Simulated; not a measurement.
# Charge state +3 of V_N in AlN (F-43m), part 2 of 2

Aim: the structure, spin and electronic states of V_N in AlN (F-43m) with charge +3. The model is a cell of 96 host atoms with 1 N taken out.

Plane-wave PAW DFT, r2SCAN; relaxation and single points of a defect supercell at fixed charge in a uniform background.

So far: Starting point; Relaxing the atoms, r2SCAN.

## 2. Relaxing the atoms, r2SCAN (continued)

Level of this step: plane-wave PAW DFT, r2SCAN; relaxation of all atoms of a defect supercell at fixed charge in a uniform background; PAW set soft_1.

Relaxation path:

| step | energy less that of the first step (eV) | largest force component (eV/Å) |
| --- | --- | --- |
| 1 | 0.0000 | 1.7075 |
| 2 | -2.2546 | 1.5692 |
| 3 | -3.5292 | 0.5549 |
| 4 | -3.7323 | 0.2296 |
| 5 | -3.7513 | 0.0798 |
| 6 | -3.7516 | 0.0730 |
| 7 | -3.7539 | 0.0043 |
| 8 | -3.7539 | 0.0043 |

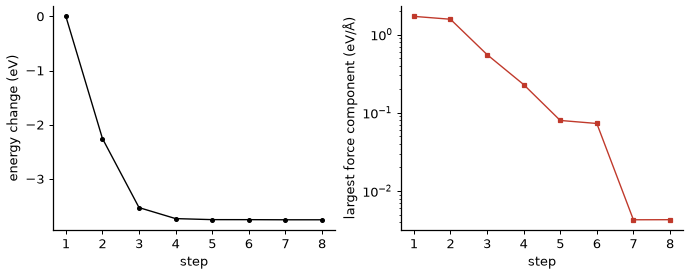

Energy and largest force along the relaxation.

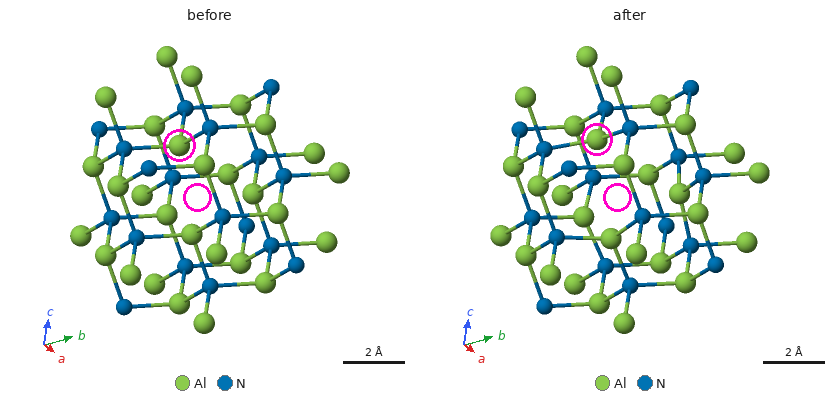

Before and after: the atoms that start within 5 Å of the centre. Al54, which moves most, is ringed if it is among them. A ring with no atom in it marks the empty centre.

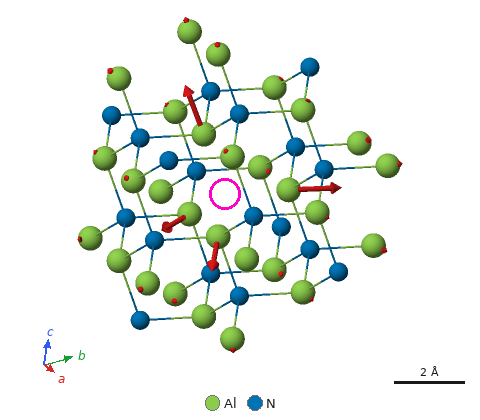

Displacements in the relaxation from the typed sites near the centre, exaggerated, the mean shift taken out; the longest in the cell stands for 0.23 Å. A ring marks the centre wherever it is empty.

The atoms that moved most (Å, from the sites as typed, ahead of the random displacement, the mean shift of all atoms taken out):

| atom | dx | dy | dz | length |
| --- | --- | --- | --- | --- |
| Al54 | 0.131 | 0.136 | -0.137 | 0.233 |
| Al60 | 0.131 | -0.137 | 0.135 | 0.233 |
| Al84 | -0.131 | 0.123 | 0.123 | 0.218 |
| Al53 | -0.126 | -0.122 | -0.122 | 0.213 |
| Al41 | 0.004 | 0.021 | -0.022 | 0.031 |
| Al35 | 0.004 | -0.022 | 0.021 | 0.031 |
| Al5 | 0.018 | -0.022 | 0.006 | 0.029 |
| Al17 | 0.018 | 0.006 | -0.022 | 0.029 |

The largest force component ends at 0.0043 eV/Å, within the tolerance of 0.02 eV/Å. The energy fell by 3.75 eV, counted from the randomly displaced start.

The atoms nearest to the centre after the run:

| atom | distance (Å) |
| --- | --- |
| Al53 | 2.107 |
| Al84 | 2.108 |
| Al54 | 2.125 |
| Al60 | 2.126 |
| N85 | 3.080 |
| N77 | 3.086 |
| N83 | 3.087 |
| N22 | 3.087 |
| N46 | 3.088 |
| N55 | 3.088 |
| N52 | 3.088 |
| N61 | 3.088 |
| N24 | 3.091 |
| N30 | 3.091 |
| N48 | 3.092 |
| N59 | 3.094 |

## 3. Single point on the relaxed structure

The relaxed structure is kept and the sampling changed to a 2×2×2 shifted mesh. This run also reports how far each state near the gap is spread, and the spin density at the nuclei.

The sampling is now a 2×2×2 shifted mesh.

qp3_M2.point/input.yaml

```yaml
crystal:
  checkpoint: "../qp3_M2.relax.run"
  host: checkpoint
total_charge: 3
basis:
  ecutwfc: 500
  xc_grid: 2
hamiltonian:
  xc: r2scan
  pseudopotentials: { kind: paw, paw: { folder: soft_1 } }
kpoints:
  mp_grid: { grid: [2, 2, 2], shift: [0.5, 0.5, 0.5] }
magnetization:
  spin_polarized: true
  initial_magnetization: 2
  spin_locking: { lock_magnetization: hard }
scf:
  occupations: { method: fermi_dirac, width: 0.01 }
  max_iter: 80
output:
  forces: true
  eigenvalues: true
  charged_corrections:
    epsilon: 4.64
    static_epsilon: 8.51
    defect_position: [0.416667, 0.5625, 0.5625]
  eigenstates: { localisation: true }
  populations: true
  efg: {}
  band_densities: [{ bands: [v1, v1] }, { bands: [c1, c1] }]
  write_density: true
  write_potential: true
  volumetric_format: npy
  elf: true
checkpoint:
  read: "../qp3_M2.relax.run"
  write: "../qp3_M2.point.run"
  compress: false
  write_wavefunctions: false
  write_every: 100000
```

The run is started by

```sh
dft run input.yaml --threads 4 --pin off --max-ram 15073MiB --backend cpu --events-out ev --progress --plain --runs-dir out
```

Numbers of over 12 decimals in the logs are rounded to 6 here.

The log of the run:

```text
[...]
crystal.checkpoint: the structure is that of <dir>, a `relax` run, at its step 8: its result, under r2scan at a charge of 3 e; 95 atoms read, 0 with a starting moment; crystal.structure_sha256 for this input is
[...]
Crystal: 95 atoms, lattice volume = 1001.070 Å³
Basis set: ecut = 500 eV, 25403 PW (Γ), exchange–correlation on 144×192×192 points (8 copies of the dense FFT grid, shifted against one another)
Bands: 284, of which v1, the nominal top of the filled ones, is band 188 counted from 1 (187 counted from 0)
Symmetry: 1 space group operations
[...]
k-points: 4 of 8 (time reversal used)
[...]
Stability of the state it starts from, as read at its close in the collinear treatment: not read, because the mixer in use, unlike msr1, does not test its closes by its own steps (another_mixer); its run was given moments
Starting moments: Σ|m| = 2 μB on 95 of 95 sites; this step starts from the density that it was given
[...]
SCF iter  11: F=-44198.713286 eV  HF=-44198.713286 eV  |F-HF|=3.61e-9  |Δ(HF+E_count)|=   1.32e-8  Δρ=5.09e-7 (↑4.77e-7 ↓5.09e-7)  dr2=4.58e-9  dr2_τ=7.14e-11  dr2_m=1.20e-10  M=2.000 μB ∫|m|=2.211 μB  ethr=7.22e-12  ⟨swp⟩=6.0  Hψ=8738  notcnv=0
SCF 1 converged in 11 iterations: F = -44198.713286 eV  dr2 = 4.58e-9
[...]
this state was not tested for a lower state beside it, because the mixer in use, unlike msr1, does not test its closes by its own steps (another_mixer; see scf.mixing.algorithm and scf.lower_state_search)
SCF converged after 11 iterations
Magnetization: 2.0000 μB (189.0000 up, 187.0000 down)
Absolute magnetization: 2.2161 μB (∫|ρ↑−ρ↓|, with the PAW one-centre terms)
[...]
Per-site moments (μB) at R_I (Å): [(0.000577285, 0.778372), (0.043116, 0.778372), (0.000324627, 0.779352), [... 92 left out ...]
Free energy (F): -44198.713286 eV
[...]
Internal energy: -44198.711281 eV  (E = F + TS)
E sigma→0 (E₀):  -44198.712283 eV
Entropy (-TS):   -0.002005 eV (-0.021 meV/atom)
Fermi energy:    6.872773 (↑ 9.011061, ↓ 6.560680) eV
[...]
--- Forces (eV/Å), atoms counted from 1 ---
  atom   1  Al    -0.13543883     0.04647786     0.03762434
  atom   2  N      0.09368472    -0.01495377    -0.00937969
  [... 19 atoms left out ...]
  atom  22  N      0.01111615     0.02508787     0.02597626
  [... 23 atoms left out ...]
  atom  46  N      0.00486898     0.01882671    -0.00856345
  [... 6 atoms left out ...]
  atom  53  Al     0.03917540    -0.02284214    -0.02236273
  atom  54  Al     0.01215309    -0.02531761     0.04825908
  atom  55  N     -0.00687713    -0.00388258    -0.03141553
  [... 4 atoms left out ...]
  atom  60  Al     0.01326147     0.04532296    -0.02534418
  [... 16 atoms left out ...]
  atom  77  N     -0.03914202     0.01997782    -0.01754590
  [... 5 atoms left out ...]
  atom  83  N     -0.03889272    -0.01843858     0.01891998
  atom  84  Al     0.06949893     0.02050146     0.02067094
  atom  85  N     -0.00512894    -0.01339132    -0.01418242
  [... 10 atoms left out ...]
  max |Σ_I F_I| component: 1.85e-2 eV/Å
--- PAW observables at the nuclei: V_zz in 10²¹ V/m², potentials from the cell's mean, atoms counted from 1 ---
  [... 42 lines on atoms farther from the defect left out ...]
  atom  22  N  V_zz =    +0.914996   η = 0.4822   by run symmetry: allowed
            electrostatic potential = -516.137811 V   contact ρ = 1411.230419 e/Å³   contact ρ_s (e/Å³): all electrons +0.077861, valence +0.112330
  [... 46 lines on atoms farther from the defect left out ...]
  atom  46  N  V_zz =    +0.872980   η = 0.4978   by run symmetry: allowed
[...]
atom  53  Al V_zz =    +7.645918   η = 0.0269   by run symmetry: allowed
[...]
atom  54  Al V_zz =    +7.846584   η = 0.0083   by run symmetry: allowed
[...]
atom  55  N  V_zz =    +0.878675   η = 0.5344   by run symmetry: allowed
[...]
atom  60  Al V_zz =    +7.843076   η = 0.0081   by run symmetry: allowed
[...]
atom  77  N  V_zz =    +0.956021   η = 0.6053   by run symmetry: allowed
[...]
atom  83  N  V_zz =    +0.955596   η = 0.6041   by run symmetry: allowed
[...]
atom  84  Al V_zz =    +7.715733   η = 0.0330   by run symmetry: allowed
[...]
atom  85  N  V_zz =    +0.909375   η = 0.5236   by run symmetry: allowed
[...]
--- Charged-cell corrections in eV (Makov–Payne, q = +3.000 e, ε = 4.640 of the electrons, 8.510 with the ions) ---
[...]
E_corr1          = +3.977279  (monopole, q²α_M/2εL)
  F Makov-Payne    = n/a  (the rows are of the electrons' constant alone; dft place-levels tells what screens the charge)
[...]
--- Band table (eV; the first three rows and the last of 8) ---
[...]
[... further k-points left out ...]
--- Löwdin populations: 95 sites ---
  site symbol       q [e]    m [muB]
     0     Al      1.8706    -0.0073
     1      N      6.0116     0.0596
  [... 19 atoms left out ...]
    21      N      6.0231     0.0323
  [... 23 atoms left out ...]
    45      N      6.0228     0.0346
  [... 6 atoms left out ...]
    52     Al      1.9449     0.1605
    53     Al      1.9374     0.1481
    54      N      6.0240     0.0327
  [... 4 atoms left out ...]
    59     Al      1.9375     0.1483
  [... 16 atoms left out ...]
    76      N      6.0236     0.0320
  [... 5 atoms left out ...]
    82      N      6.0236     0.0320
    83     Al      1.9424     0.1575
    84      N      6.0231     0.0321
  [... 10 atoms left out ...]
  spilling = 0.007839 (of n_electrons = 376.000000)
--- Band densities, each state counted as filled ---
  window                                       electrons  max residual (eV)  cut levels
  bands: [v1, v1]                    1.000000 + 1.000000             7.5e-6           0
  bands: [c1, c1]                    1.000000 + 1.000000             2.8e-4           0
```

Elapsed: 6 min, on 4 threads of Arm Neoverse V2, shared host; peak memory 7.5 GiB.

Reading the cycles: dr2 is the Hartree energy of the density residual (eV), the measure of convergence; HF is the Harris–Foulkes estimate of the energy, which meets the free energy F at convergence.

Under r2SCAN at a 2×2×2 shifted mesh the largest force component on this structure is 0.14 eV/Å, so it isn't at rest in these settings.

From eigenstates.tsv, first k-point; energies on the run's zero. The participation number counts the atoms that a state is spread over, of 95; bands count from 0.

| spin | band | energy (eV) | occupation | participation | largest share on | share |
| --- | --- | --- | --- | --- | --- | --- |
| down | 180 | 6.298 | 1.00 | 39.6 | N32 | 0.05 |
| down | 181 | 6.314 | 1.00 | 44.6 | N65 | 0.05 |
| down | 182 | 6.338 | 1.00 | 48.8 | N28 | 0.04 |
| down | 183 | 6.395 | 1.00 | 44.1 | N63 | 0.05 |
| down | 184 | 6.413 | 1.00 | 49.9 | N91 | 0.04 |
| down | 185 | 6.493 | 1.00 | 49.6 | N81 | 0.04 |
| down | 186 | 6.588 | 0.06 | 43.9 | N2 | 0.05 |
| down | 187 | 6.653 | 0.00 | 37.5 | N73 | 0.05 |
| down | 188 | 8.574 | 0.00 | 10.7 | Al53 | 0.15 |
| down | 189 | 10.921 | 0.00 | 84.4 | Al84 | 0.02 |
| down | 190 | 11.311 | 0.00 | 38.8 | Al84 | 0.09 |
| up | 183 | 6.344 | 1.00 | 44.9 | N63 | 0.05 |
| up | 184 | 6.356 | 1.00 | 49.4 | N91 | 0.04 |
| up | 185 | 6.441 | 1.00 | 49.4 | N69 | 0.04 |
| up | 186 | 6.503 | 1.00 | 48.2 | N2 | 0.04 |
| up | 187 | 6.583 | 1.00 | 40.2 | N73 | 0.05 |
| up | 188 | 7.073 | 1.00 | 13.3 | Al53 | 0.13 |
| up | 189 | 10.872 | 0.00 | 65.7 | Al84 | 0.06 |
| up | 190 | 11.043 | 0.00 | 20.9 | Al84 | 0.11 |
| up | 191 | 11.207 | 0.00 | 15.4 | Al53 | 0.18 |
| up | 192 | 11.260 | 0.00 | 11.4 | Al54 | 0.19 |
| up | 193 | 11.730 | 0.00 | 68.5 | Al84 | 0.05 |

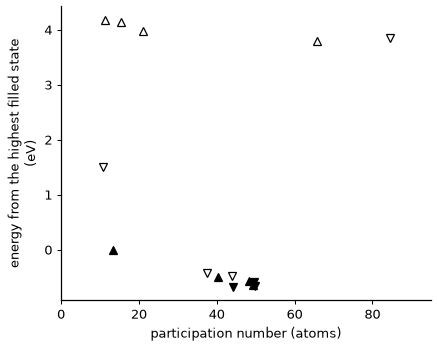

States next to the filling edge at the first k-point: energy against spread. Filled marks are occupied, open marks empty; triangles up and down are the spins.

Löwdin populations of the atoms near the centre, and their excess over far atoms of the same element, which can also hold differences between inequivalent host sites (the log counts sites from 0):

| atom | distance from the centre (Å) | electrons | excess |
| --- | --- | --- | --- |
| Al53 | 2.11 | 1.945 | 0.075 |
| Al84 | 2.11 | 1.942 | 0.073 |
| Al54 | 2.12 | 1.937 | 0.068 |
| Al60 | 2.13 | 1.937 | 0.068 |
| N85 | 3.08 | 6.023 | 0.002 |
| N77 | 3.09 | 6.024 | 0.002 |
| N83 | 3.09 | 6.024 | 0.002 |
| N22 | 3.09 | 6.023 | 0.002 |

The largest moments in the atoms' spheres: N2 0.04, N65 0.04, N73 0.04, N67 0.04, N26 0.04, N8 0.04 μB.

Contact couplings A = (2/3) μ0 ge μB gN μN ρs / (2S h), for each element's most abundant magnetic isotope:

| atom | isotope | distance from the centre (Å) | contact spin density (e/Å³) | A (MHz) |
| --- | --- | --- | --- | --- |
| Al53 | 27Al | 2.11 | 0.163 | 14.0 |
| Al84 | 27Al | 2.11 | 0.153 | 13.3 |
| Al60 | 27Al | 2.13 | 0.118 | 10.2 |
| Al54 | 27Al | 2.12 | 0.117 | 10.1 |
| Al1 | 27Al | 7.80 | -0.0718 | -6.2 |
| Al9 | 27Al | 5.68 | -0.0533 | -4.6 |
| Al72 | 27Al | 5.68 | -0.0533 | -4.6 |
| Al3 | 27Al | 5.68 | -0.0532 | -4.6 |
| Al66 | 27Al | 5.68 | -0.0531 | -4.6 |
| Al33 | 27Al | 6.46 | -0.0511 | -4.4 |

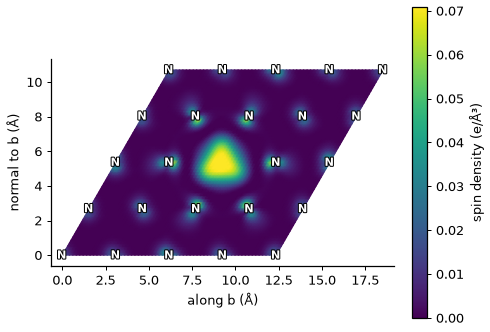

Spin density in the bc plane at fractional x = 0.417, through the centre, with atoms of N within 0.45 Å of it.

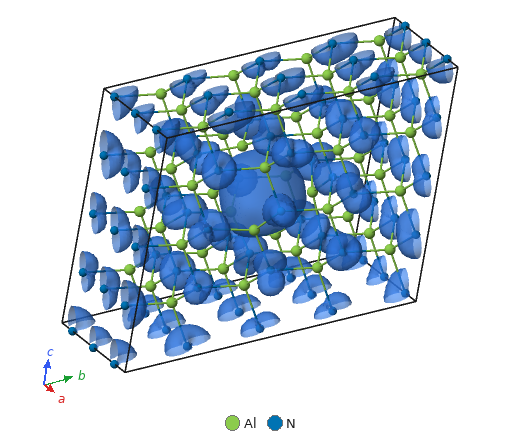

Surface of spin density = 0.0061 e/Å³, which holds about 70 % of the integral of its size. Bonds to atoms that aren't drawn are left out.

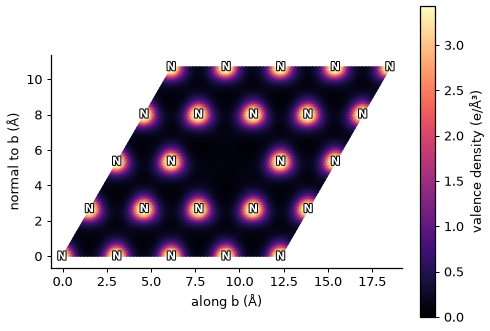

Valence density in the bc plane at fractional x = 0.417, through the centre, with atoms of N within 0.45 Å of it. It is the smooth field of the valence electrons, not physical close to the nuclei.

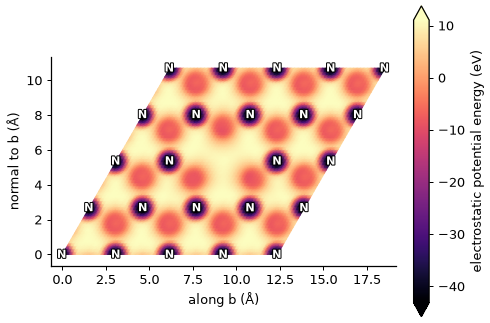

Electrostatic potential energy in the bc plane at fractional x = 0.417, through the centre, with atoms of N within 0.45 Å of it. With pseudopotentials it is smooth inside the atoms' cores, unlike the true potential.

From the caveats of place-levels on the r2SCAN run of this state at a 2×2×2 shifted mesh, each cut to its opening words:

- charge +3 (2 μB): it parts from the run at its places by a charge that spreads by about 2.8 Å along one vector (1.7 Å or more is wide), by its potential at epsilon 4.64, taken [...]
- charge +3 (2 μB): its moments are held at its close (magnetization.spin_locking), by a field of 0.312 eV a Bohr magneton, and its energy and levels are of the state that this [...]
- charge +3 (2 μB): flagged: stability check not made

## 4. Results

```
charge                                                                 : +3
total moment                                                           : 2.00 μB, locked in the input
energy over the lowest state of this charge, uncorrected               : 1.05 eV
energy gained in the first finished relaxation of this state as set up : 3.75 eV, from the randomly displaced start
largest displacement from the ideal sites                              : 0.23 Å
atoms nearest to the centre                                            : Al 2.11, Al 2.11, Al 2.12, Al 2.13, N 3.08, N 3.09, N 3.09, N 3.09, N 3.09, N 3.09, N 3.09, N 3.09, N 3.09, N 3.09 Å
states at the filling edge                                             : filled in part
```

At charge +3 the cell relaxes by 3.75 eV from its start (a figure that depends in part on that start) in its first finished relaxation; after the last one (r2SCAN) atoms stand up to 0.23 Å from the ideal sites. place-levels (r2SCAN) holds charge +3 at 0 μB (lowest) and 2 μB (0.76 eV over the lowest), and puts (+3/+2) at -0.06 eV above the valence top, with a gap of 3.93 eV. Another run of this charge, with another spin or start, lies 1.05 eV lower under r2SCAN at a 2×2×2 shifted mesh, so this is not the ground state. The energy fell by 3.754 eV from the randomly displaced start; against the sites as typed, Al54 ends farthest off, by 0.23 Å, once the mean shift is taken out. Under r2SCAN at a 2×2×2 shifted mesh, some levels at the filling edge are filled in part, under a smearing of 0.01 eV. Under r2SCAN the spin or a carrier reads as spread out; as far as it is, those hyperfine couplings shrink as the cell grows and aren't those of a centre alone. What this leaves open: r2SCAN makes the gap too small and tends to spread out bound carriers; force components of up to 0.14 eV/Å remain in a run at the final settings.

[Logs are printed without paths, hosts, clocks, repeated set-up lines and the standing remarks that a program may print on its own settings, such as how far it seeks lower states.]

[Hosts, paths, dates, database ids (printed as entryN), source tags and the programs' standing remarks are cut or masked in the printed files.]

[A defect's name tells the site on which it was built; relaxed atoms can leave that site.]

[For some hosts the program warned that the k-mesh of the response run may be too coarse for force constants and the static dielectric constant; such warnings are not shown here.]
